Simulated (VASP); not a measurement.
# Phonons of VTl₃Se₄

VTl₃Se₄ in the cubic space group I4̄3m, with a = 7.636 Å. Frequencies computed with PBEsol in VASP by finite displacements in a supercell.

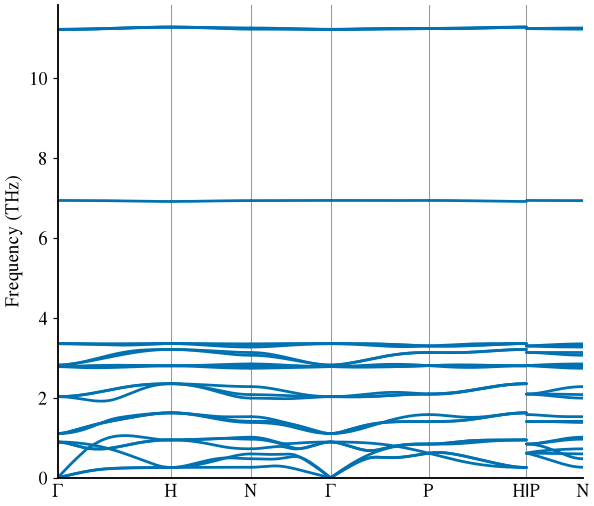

## Questions

1. How many atoms does the primitive cell hold, judging by the number of branches?
2. Which of the acoustic branches coincide along a line from Γ?
3. What is the widest gap in the spectrum on these lines?
4. What is the highest frequency on the path, in THz and in meV?

## Answers

1. Eight: there are 24 branches, three for each atom.
2. Along Γ–H, for example, the two lowest branches coincide: they are the transverse acoustic pair, which reaches 0.26 THz at H.
3. It runs from 6.94 to 11.22 THz, with 21 branches below it.
4. 11.27 THz, which is 46.6 meV.

The LO–TO splitting isn't included, so the longitudinal optical branches near Γ lie too low.

The structure is taken as given: this run doesn't tell whether it is the form that the compound takes at room conditions. The run is spin-polarised.

The run (VASP, finite displacements, PBEsol, spin-polarised, Tl3VSe4, 16 atoms, k-mesh 3×3×3, cutoff 350 eV) took 28 min on 4 MPI ranks of AMD EPYC 7R43 (Zen 3), shared host.
